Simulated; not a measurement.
# CaAl4O: one candidate of a structure search, part 2 of 3

Where does this trial cell of CaAl4O go when cell and atoms are let free?

DFT PBE, scalar-relativistic, plane waves, PAW. Earlier steps stand in the parts before.

## (4) Coarse relaxation

File input.yaml:

```yaml
crystal:
  lattice:
    - [0.0, 3.60115392, 3.60115392]
    - [3.60115392, 0.0, 3.60115392]
    - [3.60115392, 3.60115392, 0.0]
  atoms:
    - { symbol: Ca, position: [0.25, 0.25, 0.25] }
    - { symbol: Al, position: [0.625008, 0.625008, 0.625008] }
    - { symbol: Al, position: [0.625008, 0.124976, 0.625008] }
    - { symbol: Al, position: [0.124976, 0.625008, 0.625008] }
    - { symbol: Al, position: [0.625008, 0.625008, 0.124976] }
    - { symbol: O, position: [0.0, 0.0, 0.0] }
basis:
  ecutwfc: 420
kpoints:
  mp_grid: { grid: [4, 4, 4] }
hamiltonian:
  xc: pbe
scf:
  occupations: { method: gaussian, width: 0.1 }
  lower_state_search: "off"
output:
  forces: true
  stress: true
  eigenvalues: true
relax:
  adjacent_minimum: "off"
  f_tol: 0.04
  max_steps: 70
  cell: { stress_tol: 0.4 }
```

Started as:

```sh
> dft run input.yaml --threads 1 --pin off --max-ram 2560MiB --backend cpu --events-out ev --progress --plain --runs-dir out
```

The program printed:

```text
Warning: RAYON_NUM_THREADS=1 ignored (pool sized by the plan → 1); use --threads N
Engine: dft, x86_64-unknown-linux-gnu
Pseudopotentials: kind: paw
Pseudopotential: Ca, paw, valence charge 10, recommended cutoff 420 eV (normal), Ca.paw
Pseudopotential: Al, paw, valence charge 3, recommended cutoff 420 eV (normal), Al.paw
Pseudopotential: O, paw, valence charge 6, recommended cutoff 420 eV (normal), O.paw
Functional definition: PBE
  parameter kappa = 0.804
  parameter beta = 0.06672455060314922
  exchange = pbe_x(kappa = kappa, mu = beta*pi^2/3)
  correlation = pbe_c(beta = beta)
Crystal: 6 atoms, lattice volume = 93.402 Å³
Basis set: ecut = 420 eV, 1837 PW (Γ), exchange–correlation on 72×72×72 points (8 copies of the dense FFT grid, shifted against one another)
Bands: 20, of which v1, the nominal top of the filled ones, is band 14 counted from 1 (13 counted from 0)
Symmetry: 24 space group operations
Space group: F-43m (ITA 216), of the structure as read, at distance tolerance 4.5e-5 Å
k-points: 8 of 64 (time reversal used)
Non-local potential: Ca, projectors of the file, l = 0: 3, l = 1: 2, l = 2: 2
Non-local potential: Al, projectors of the file, l = 0: 2, l = 1: 2, l = 2: 1
Non-local potential: O, projectors of the file, l = 0: 2, l = 1: 2, l = 2: 1
PAW form: soft (Blöchl's): semilocal exchange-correlation on the pseudo side does not see the compensation charge
PAW one-centre angular grid: Ca, 110 points (default); XC on 64 Gauss nodes
PAW one-centre angular grid: Al, 110 points (default); XC on 64 Gauss nodes
PAW one-centre angular grid: O, 110 points (default); XC on 64 Gauss nodes
Initial density: superposition of atomic densities (neutral atoms: chi_scale 0, normalization atom), corrected by the library's trained network
Initial wavefunctions: pseudopotential atomic-orbital guess
Functional: x = pbe(κ = 0.804, μ = 0.2195149727645171), c = pbe(β = 0.06672455060314922)
SCF iter   1: F=—  HF=-4530.096410 eV  |F-HF|=—  |Δ(HF+E_count)|=         —  Δρ=5.46e-3  dr2=4.76e-2  ethr=1.77e-3  ⟨swp⟩=8.2  Hψ=990  notcnv=0
preconditioner: auto → Kerker (q_TF=auto, 2.232 Å⁻¹)  [metal: Δε(μ)=0.037 eV  Ē_g=7.233 eV  σ=0.100 eV  W_gap=0.21  n_scr=14 (ndim 8)  ℏωp=17.2 eV  f_vac=0.000  D(μ)=6.95/eV (n_scr^D=64)]
SCF iter   2: F=—  HF=-4530.091970 eV  |F-HF|=—  |Δ(HF+E_count)|=   4.44e-3  Δρ=2.69e-3  dr2=1.30e-2  ethr=1.70e-4  ⟨swp⟩=1.0  Hψ=224  notcnv=0
SCF iter   3: F=—  HF=-4530.089505 eV  |F-HF|=—  |Δ(HF+E_count)|=   2.46e-3  Δρ=5.41e-4  dr2=5.11e-4  ethr=4.64e-5  ⟨swp⟩=2.4  Hψ=215  notcnv=0
SCF iter   4: F=—  HF=-4530.089470 eV  |F-HF|=—  |Δ(HF+E_count)|=   3.52e-5  Δρ=1.73e-4  dr2=6.57e-5  ethr=1.82e-6  ⟨swp⟩=1.5  Hψ=158  notcnv=0
SCF iter   5: F=—  HF=-4530.089397 eV  |F-HF|=—  |Δ(HF+E_count)|=   7.32e-5  Δρ=2.59e-5  dr2=8.72e-7  ethr=2.35e-7  ⟨swp⟩=2.1  Hψ=205  notcnv=0
SCF iter   6: F=-4530.089397 eV  HF=-4530.089397 eV  |F-HF|=1.76e-8  |Δ(HF+E_count)|=   1.01e-7  Δρ=9.29e-6  dr2=8.05e-8  ethr=3.57e-10  ⟨swp⟩=8.8  Hψ=787  notcnv=0
SCF 1 converged in 6 iterations: F = -4530.089397 eV  dr2 = 8.05e-8
relax step   1: F+E_penalty+E_count = -4530.08939676 eV  Δ(F+E_penalty+E_count) = +0.000e0 eV  max|allowed force component| = 1.645e-1 eV/Å  Δτ_max = 0.0000 Å  P = +18.750 GPa  Ω = 93.402 Å³  (6 SCF iters, dr2 threshold 1.00e-7 eV, accepted)
Crystal: 6 atoms, lattice volume = 107.738 Å³
Basis set: ecut = 420 eV, 2085 PW (Γ), exchange–correlation on 72×72×72 points (8 copies of the dense FFT grid, shifted against one another)
Initial density: handed on by an earlier stage of this run
Initial wavefunctions: those handed on with the density
SCF iter   1: F=—  HF=-4531.402682 eV  |F-HF|=—  |Δ(HF+E_count)|=         —  Δρ=3.78e-2  dr2=2.74e0  ethr=3.10e-3  ⟨swp⟩=6.8  Hψ=810  notcnv=0
preconditioner: auto → Kerker (q_TF=auto, 2.179 Å⁻¹)  [metal: Δε(μ)=0.024 eV  Ē_g=5.628 eV  σ=0.100 eV  W_gap=0.13  n_scr=14 (ndim 8)  ℏωp=15.2 eV  f_vac=0.000  D(μ)=6.39/eV (n_scr^D=58)]
SCF iter   2: F=—  HF=-4531.107362 eV  |F-HF|=—  |Δ(HF+E_count)|=   2.95e-1  Δρ=1.37e-2  dr2=5.34e-1  ethr=3.10e-3  ⟨swp⟩=2.0  Hψ=248  notcnv=0  defer=4
SCF iter   3: F=—  HF=-4531.025736 eV  |F-HF|=—  |Δ(HF+E_count)|=   8.16e-2  Δρ=4.60e-3  dr2=2.07e-2  ethr=1.91e-3  ⟨swp⟩=1.9  Hψ=178  notcnv=0  defer=6
SCF iter   4: F=—  HF=-4531.021890 eV  |F-HF|=—  |Δ(HF+E_count)|=   3.85e-3  Δρ=2.12e-3  dr2=1.11e-2  ethr=7.39e-5  ⟨swp⟩=2.0  Hψ=304  notcnv=0  defer=7
SCF iter   5: F=—  HF=-4531.020650 eV  |F-HF|=—  |Δ(HF+E_count)|=   1.24e-3  Δρ=5.18e-4  dr2=3.24e-4  ethr=3.97e-5  ⟨swp⟩=1.4  Hψ=158  notcnv=0  defer=7
SCF iter   6: F=—  HF=-4531.020614 eV  |F-HF|=—  |Δ(HF+E_count)|=   3.62e-5  Δρ=1.44e-4  dr2=2.97e-5  ethr=1.16e-6  ⟨swp⟩=2.1  Hψ=240  notcnv=0  defer=7
SCF iter   7: F=—  HF=-4531.020612 eV  |F-HF|=—  |Δ(HF+E_count)|=   1.85e-6  Δρ=1.78e-5  dr2=6.38e-7  ethr=1.06e-7  ⟨swp⟩=1.4  Hψ=159  notcnv=0  defer=7
SCF iter   8: F=-4531.020612 eV  HF=-4531.020612 eV  |F-HF|=1.41e-9  |Δ(HF+E_count)|=   4.56e-8  Δρ=1.83e-6  dr2=5.97e-9  ethr=2.14e-9  ⟨swp⟩=7.8  Hψ=624  notcnv=0
SCF 2 converged in 8 iterations: F = -4531.020612 eV  dr2 = 5.97e-9
relax step   2: F+E_penalty+E_count = -4531.02061239 eV  Δ(F+E_penalty+E_count) = -9.312e-1 eV  max|allowed force component| = 1.513e-2 eV/Å  Δτ_max = 0.0076 Å  P = +3.857 GPa  Ω = 107.738 Å³  energy of the carried Pulay correction = -1.494e-2 eV  (8 SCF iters, dr2 threshold 6.00e-7 eV, accepted)
Crystal: 6 atoms, lattice volume = 112.188 Å³
Basis set: ecut = 420 eV, 2133 PW (Γ), exchange–correlation on 72×72×72 points (8 copies of the dense FFT grid, shifted against one another)
iter 1 solved again at ethr=9.41e-4 eV; its pass at ethr=3.10e-3 eV (dr2=2.63e-1 eV) is discarded
SCF iter   1: F=—  HF=-4531.110120 eV  |F-HF|=—  |Δ(HF+E_count)|=         —  Δρ=1.17e-2  dr2=2.75e-1  ethr=9.41e-4  ⟨swp⟩=1.0  Hψ=992  notcnv=0
preconditioner: auto → Kerker (q_TF=auto, 2.165 Å⁻¹)  [metal: Δε(μ)=0.126 eV  Ē_g=5.327 eV  σ=0.100 eV  W_gap=0.49  n_scr=14 (ndim 8)  ℏωp=14.9 eV  f_vac=0.000  D(μ)=6.69/eV (n_scr^D=64)]
SCF iter   2: F=—  HF=-4531.086931 eV  |F-HF|=—  |Δ(HF+E_count)|=   2.32e-2  Δρ=4.62e-3  dr2=5.56e-2  ethr=9.41e-4  ⟨swp⟩=1.1  Hψ=161  notcnv=0
preconditioner: auto → none  [insulator: Δε(μ)=0.165 eV  Ē_g=5.298 eV  σ=0.100 eV  W_gap=0.51  n_scr=14 (ndim 8)  ℏωp=14.9 eV  f_vac=0.000  D(μ)=7.05/eV (n_scr^D=64)  ε∞_Penn≈8.9]
SCF iter   3: F=—  HF=-4531.080076 eV  |F-HF|=—  |Δ(HF+E_count)|=   6.85e-3  Δρ=6.86e-4  dr2=1.08e-3  ethr=1.98e-4  ⟨swp⟩=1.2  Hψ=164  notcnv=0
SCF iter   4: F=—  HF=-4531.080036 eV  |F-HF|=—  |Δ(HF+E_count)|=   3.98e-5  Δρ=1.65e-4  dr2=4.00e-5  ethr=3.86e-6  ⟨swp⟩=2.4  Hψ=233  notcnv=0
SCF iter   5: F=—  HF=-4531.080042 eV  |F-HF|=—  |Δ(HF+E_count)|=   5.88e-6  Δρ=4.30e-5  dr2=1.78e-6  ethr=1.43e-7  ⟨swp⟩=2.1  Hψ=228  notcnv=0
SCF iter   6: F=-4531.080044 eV  HF=-4531.080044 eV  |F-HF|=1.23e-7  |Δ(HF+E_count)|=   1.44e-6  Δρ=1.08e-5  dr2=2.56e-7  ethr=2.14e-9  ⟨swp⟩=5.9  Hψ=702  notcnv=0
SCF 3 converged in 6 iterations: F = -4531.080044 eV  dr2 = 2.56e-7
relax step   3: F+E_penalty+E_count = -4531.08004361 eV  Δ(F+E_penalty+E_count) = -5.943e-2 eV  max|allowed force component| = 6.363e-5 eV/Å  Δτ_max = 0.0011 Å  P = +0.817 GPa  Ω = 112.188 Å³  energy of the carried Pulay correction = -1.915e-2 eV  (6 SCF iters, dr2 threshold 6.00e-7 eV, accepted)
[... 11 lines left out ...]
relax step   4: F+E_penalty+E_count = -4531.07819608 eV  Δ(F+E_penalty+E_count) = +1.848e-3 eV  max|allowed force component| = 1.008e-1 eV/Å  Δτ_max = 0.0091 Å  P = -0.209 GPa  Ω = 113.920 Å³  energy of the carried Pulay correction = -2.074e-2 eV  (6 SCF iters, dr2 threshold 6.00e-7 eV, rejected (line search))
[... 11 lines left out ...]
relax step   5: F+E_penalty+E_count = -4531.08218955 eV  Δ(F+E_penalty+E_count) = -2.146e-3 eV  max|allowed force component| = 5.502e-3 eV/Å  Δτ_max = 0.0005 Å  P = +0.301 GPa  Ω = 113.031 Å³  energy of the carried Pulay correction = -1.993e-2 eV  (7 SCF iters, accepted)
[... 11 lines left out ...]
relax step   6: F+E_penalty+E_count = -4531.13590251 eV  Δ(F+E_penalty+E_count) = -5.371e-2 eV  max|allowed force component| = 6.339e-3 eV/Å  Δτ_max = 0.0000 Å  P = +0.923 GPa  Ω = 113.031 Å³  stress off target by 9.23e-1 GPa  SCF on the basis re-selected at this cell (its energy is not comparable with the rows above)  (6 SCF iters)
[... 11 lines left out ...]
relax step   7: F+E_penalty+E_count = -4531.13924014 eV  Δ(F+E_penalty+E_count) = -3.338e-3 eV  max|allowed force component| = 2.760e-4 eV/Å  Δτ_max = 0.0006 Å  P = +0.075 GPa  Ω = 114.599 Å³  energy of the carried Pulay correction = -1.509e-3 eV  (6 SCF iters, dr2 threshold 6.00e-7 eV, accepted)
iter 1 solved again at ethr=3.21e-6 eV; its pass at ethr=3.10e-3 eV (dr2=8.98e-4 eV) is discarded
SCF iter   1: F=—  HF=-4531.141003 eV  |F-HF|=—  |Δ(HF+E_count)|=         —  Δρ=8.40e-5  dr2=1.42e-6  ethr=3.21e-6  ⟨swp⟩=2.9  Hψ=1318  notcnv=0
eigensolver tolerance schedule: the retry pair's looser diagonalisation over-reported the residual by 631.11 of it (diagonalisation noise at 1.88 of the residual, at the tolerance the schedule requests for it); recorded, not acted on — ethr = c·dr2/N_el stays at c = 1.0e-1
preconditioner: auto → none  [insulator: Δε(μ)=0.178 eV  Ē_g=5.204 eV  σ=0.100 eV  W_gap=0.52  n_scr=14 (ndim 8)  ℏωp=14.7 eV  f_vac=0.000  D(μ)=7.21/eV (n_scr^D=64)  ε∞_Penn≈9.0]
SCF iter   2: F=—  HF=-4531.140990 eV  |F-HF|=—  |Δ(HF+E_count)|=   1.29e-5  Δρ=3.84e-5  dr2=1.72e-7  ethr=5.07e-9  ⟨swp⟩=2.1  Hψ=262  notcnv=0
SCF iter   3: F=—  HF=-4531.140997 eV  |F-HF|=—  |Δ(HF+E_count)|=   6.84e-6  Δρ=5.55e-6  dr2=1.38e-8  ethr=6.14e-10  ⟨swp⟩=2.0  Hψ=246  notcnv=0
SCF iter   4: F=—  HF=-4531.140997 eV  |F-HF|=—  |Δ(HF+E_count)|=   1.25e-7  Δρ=2.16e-6  dr2=4.10e-9  ethr=4.92e-11  ⟨swp⟩=2.0  Hψ=272  notcnv=0
iter 5 did not close the SCF: its close was put off for the readings that it lacked (scf_convergence_deferred on its scf_iter line)
SCF iter   5: F=-4531.140997 eV  HF=-4531.140997 eV  |F-HF|=1.25e-9  |Δ(HF+E_count)|=   1.07e-8  Δρ=7.72e-7  dr2=4.48e-10  ethr=1.46e-11  ⟨swp⟩=2.8  Hψ=228  notcnv=0
SCF iter   6: F=-4531.140997 eV  HF=-4531.140997 eV  |F-HF|=4.27e-11  |Δ(HF+E_count)|=   1.46e-9  Δρ=1.61e-7  dr2=1.64e-11  ethr=1.60e-12  ⟨swp⟩=2.4  Hψ=559  notcnv=0
SCF 8 converged in 6 iterations: F = -4531.140997 eV  dr2 = 1.64e-11
relax step   8: F+E_penalty+E_count = -4531.14099694 eV  Δ(F+E_penalty+E_count) = -1.757e-3 eV  max|allowed force component| = 2.959e-4 eV/Å  Δτ_max = 0.0000 Å  P = +0.079 GPa  Ω = 114.599 Å³  stress off target by 7.92e-2 GPa  SCF on the basis re-selected at this cell (its energy is not comparable with the rows above)  (6 SCF iters)
basis re-selected at this cell: Δ(F+E_penalty+E_count) = -1.757e-3 eV, ΔP = +0.004 GPa vs the last step (what re-selecting the basis moved, of the pressure what is left beyond the Pulay correction that the steps carried, after the strain that the cell walked since its last selection, with what the two solves' SCF thresholds leave and, on support functions, any second-order correction that the steps lacked; it is no measure of the basis error at this ecutwfc). This SCF's stress stands 7.92e-2 GPa from its target on what of the cell is left free (relax.cell.stress_tol is 4.00e-1 GPa) and its largest allowed force component is 2.96e-4 eV/Å (relax.f_tol is 4.00e-2 eV/Å): within both
SCF converged after 6 iterations
Free energy (F): -4531.140997 eV
Harris-Foulkes:  -4531.140997 eV  (|F-HF|=4.27e-11)
Internal energy: -4531.104942 eV  (E = F + TS)
E sigma→0 (E₀):  -4531.122969 eV
Entropy (-TS):   -0.036055 eV (-6.009 meV/atom)
Fermi energy:    6.122217 eV
--- Per-component energies (eV) ---
  E_band       = -128.954412
  E_kinetic    = 533.318928
  E_local      = -1242.794663  (includes V_loc(G=0)·N_el)
  E_nonlocal   = 155.556346
  E_hartree    = 456.707930
  E_xc         = -365.638969
  E_vxc        = -375.231372  (∫ρ·V_xc dr)
  E_paw        = -2884.432120  (= ΣΔE_a)
  E_vpaw       = -113.221749  (= ΣTr[D̂ρ^β])
  E_aug_tail   = 0.002225  (compensation charges beyond the density's cutoff)
  E_ewald      = -1183.824618
  E_smearing   = -0.036055  (= −TS)
  E_closure    = -0.000000  (closes the sum)
  Σ components = -4531.140997   (vs F -4531.140997, Δ=0.00e0)
--- Forces (eV/Å), atoms counted from 1 ---
  atom   1  Ca     0.00000000    -0.00000000    -0.00000000
  atom   2  Al     0.00029590     0.00029590     0.00029590
  atom   3  Al    -0.00029590     0.00029590    -0.00029590
  atom   4  Al     0.00029590    -0.00029590    -0.00029590
  atom   5  Al    -0.00029590    -0.00029590     0.00029590
  atom   6  O     -0.00000000     0.00000000     0.00000000
  max |Σ_I F_I| component: 9.31e-17 eV/Å
--- Stress (GPa, compression-positive) ---
        0.079214      -0.000000      -0.000000
       -0.000000       0.079214      -0.000000
       -0.000000      -0.000000       0.079214
  P = ⅓ Tr σ = 0.0792 GPa (0.792 kbar)
--- Band table (eV; the first three rows and the last of 8) ---
  k-point 0: bands = ["-34.5536", "-15.6093", "-15.6093", "-15.6093", "-9.8102", "-2.6689", "2.2901", "3.3258", "3.3258", "3.3258", "4.4903", "4.4903", "4.4903", "5.6219", "5.6219", "5.6219", "5.9487", "5.9487", "8.5469", "11.2157"]
  k-point 1: bands = ["-34.5535", "-15.6133", "-15.6097", "-15.6097", "-9.7983", "-2.3816", "0.9956", "3.1147", "3.1147", "3.1555", "4.1805", "4.1805", "5.0251", "5.7162", "5.7162", "6.6993", "7.1624", "7.1624", "9.6648", "10.1671"]
  k-point 2: bands = ["-34.5534", "-15.6172", "-15.6102", "-15.6102", "-9.7867", "-1.9121", "-0.0919", "2.9390", "2.9390", "3.0639", "3.9508", "3.9508", "5.0911", "6.1268", "6.1268", "8.4357", "8.4357", "8.7647", "8.8607", "9.7983"]
  k-point 7: bands = ["-34.5534", "-15.6146", "-15.6142", "-15.6119", "-9.7800", "-1.0834", "-0.9826", "1.4546", "2.5488", "3.7151", "4.3677", "5.4536", "5.7453", "5.8061", "6.3927", "6.8499", "7.8801", "9.2097", "9.7065", "10.0417"]
--- Relaxed structure (6 steps of the walk, 5 accepted, 2 SCFs on fresh bases) ---
  F+E_penalty+E_count = -4531.14099694 eV   max|allowed force component| = 2.959e-4 eV/Å   (the final SCF, on the basis selected at the relaxed cell)
  cell:  # Å, volume = 114.5985 Å³
    - [3.909635690908841e-33, 3.8552243007223392, 3.8552243007223392]
    - [3.8552243007223392, -1.0004978574369846e-33, 3.8552243007223392]
    - [3.8552243007223392, 3.8552243007223392, 1.7000485213634858e-33]
  atoms:
    - { symbol: Ca, position: [0.25, 0.25, 0.25] }
    - { symbol: Al, position: [0.6243093697074268, 0.6243093697074268, 0.6243093697074268] }
    - { symbol: Al, position: [0.6243093697074268, 0.12707189087771953, 0.6243093697074269] }
    - { symbol: Al, position: [0.12707189087771953, 0.6243093697074268, 0.6243093697074269] }
    - { symbol: Al, position: [0.6243093697074268, 0.6243093697074268, 0.12707189087771953] }
    - { symbol: O, position: [-8.404892243137902e-20, 4.390615350892972e-20, -6.272307644133509e-21] }
```

Run time: 33 s. Hardware: 1 thread of Intel Xeon at 2.50GHz (Skylake/Cascade Lake), shared host; peak memory 0.36 GiB.

The steps of the relaxation:

```
step  E - E(step 1) (eV/cell)  largest force component (eV/Å)  pressure (GPa)  volume (Å³)
   1                   0.0000                          0.1645           18.75        93.40
   2                  -0.9312                          0.0151            3.86       107.74
   3                  -0.9906                          0.0001            0.82       112.19
   4                  -0.9888                          0.1008           -0.21       113.92
   5                  -0.9928                          0.0055            0.30       113.03
   6                  -1.0465                          0.0063            0.92       113.03
   7                  -1.0498                          0.0003            0.07       114.60
   8                  -1.0516                          0.0003            0.08       114.60
```

Step 1 is the start. Steps 6, 8 each repeat the geometry before them on a plane-wave basis chosen anew, so the energy can jump there without any move. Step 4 was tried and not accepted.

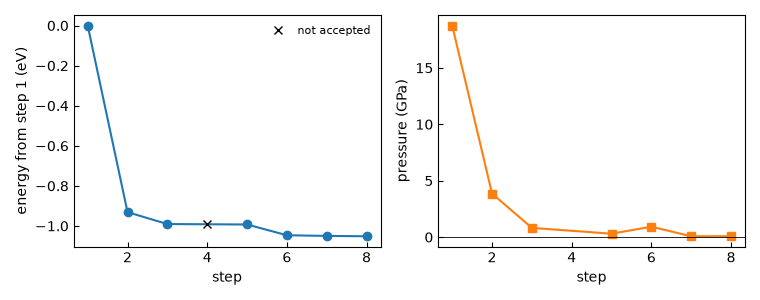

Energy and pressure along the relaxation.

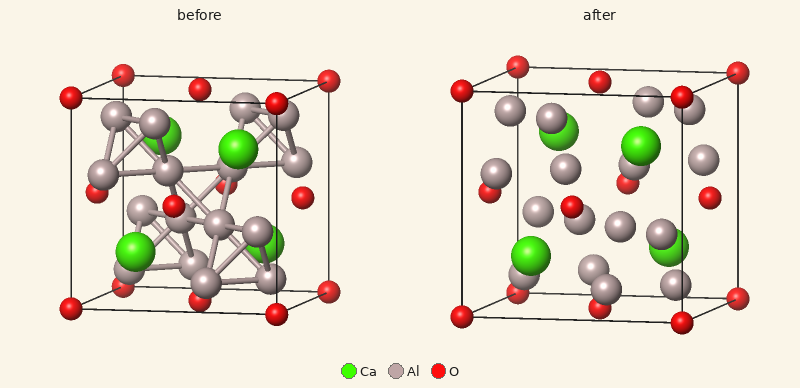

The structure before (left) and after (right) the relaxation, drawn at the same scale.

Lengths and angles in the start's conventional setting:

|  | before | after | change |
| --- | --- | --- | --- |
| a (Å) | 7.202 | 7.710 | +7.1 % |
| b (Å) | 7.202 | 7.710 | +7.1 % |
| c (Å) | 7.202 | 7.710 | +7.1 % |
| volume (Å³/atom) | 15.57 | 19.10 | +22.7 % |
| shortest distance (Å) | 2.546 | 2.711 | +6.5 % |
| space group (0.01 Å) | F-43m | F-43m | same |

Forces and stress were held to the start's 24 operations: a distortion of lower symmetry was not tested.

## (5) Spin check on a coarse mesh

File input.yaml:

```yaml
crystal:
  lattice:
    - [0.0, 3.8552243007, 3.8552243007]
    - [3.8552243007, 0.0, 3.8552243007]
    - [3.8552243007, 3.8552243007, 0.0]
  atoms:
    - { symbol: Ca, position: [0.75, 0.75, 0.75] }
    - { symbol: Al, position: [0.3756906303, 0.8729281091, 0.3756906303] }
    - { symbol: Al, position: [0.8729281091, 0.3756906303, 0.3756906303] }
    - { symbol: Al, position: [0.3756906303, 0.3756906303, 0.8729281091] }
    - { symbol: Al, position: [0.3756906303, 0.3756906303, 0.3756906303] }
    - { symbol: O, position: [0.0, 0.0, 0.0], spin: 1.0 }
basis:
  ecutwfc: 420
kpoints:
  mp_grid: { grid: [4, 4, 4] }
hamiltonian:
  xc: pbe
scf:
  occupations: { method: gaussian, width: 0.1 }
  lower_state_search: "off"
output:
  forces: true
  stress: true
  eigenvalues: true
  populations: true
magnetization:
  spin_polarized: true
```

Started as:

```sh
> dft run input.yaml --threads 1 --pin off --max-ram 2560MiB --backend cpu --events-out ev --progress --plain --runs-dir out
```

The program printed, shortened:

```text
[...]
SCF converged after 19 iterations
Magnetization: 0.4325 μB (14.2163 up, 13.7837 down)
Absolute magnetization: 0.4508 μB (∫|ρ↑−ρ↓|, with the PAW one-centre terms)
Spin contamination: 0.0071 ħ² per cell (⟨S²⟩ above its minimum at these occupations)
[...]
--- Löwdin populations: 6 sites ---
  site symbol       q [e]    m [muB]
     0     Ca      8.2513     0.0003
     1     Al      3.1157     0.0465
     2     Al      3.1157     0.0465
     3     Al      3.1157     0.0465
     4     Al      3.1157     0.0465
     5      O      6.7402     0.2247
  spilling = 0.019490 (of n_electrons = 28.000000)
```

It took 21 s on 1 thread of Intel Xeon at 2.50GHz (Skylake/Cascade Lake), shared host; peak memory 0.37 GiB.

Per atom:

```csv
atom,moment in the atom's sphere (μB),Löwdin electrons
Ca1,0.03,8.25
Al2,0.02,3.12
Al3,0.02,3.12
Al4,0.02,3.12
Al5,0.02,3.12
O6,0.21,6.74
```

The Löwdin counts miss 0.55 of the 28 electrons, which the atomic orbitals do not span, so they are no charges.

The same cell is solved with trial moments on O. The largest site moment that stays is 0.21 μB and the cell's total 0.43 μB. The workflow keeps spin only above 0.25 μB on a site, so the next run goes without spin, although a moment survived, so a magnetic state may lie a little lower.

[end of part 2 of 3]
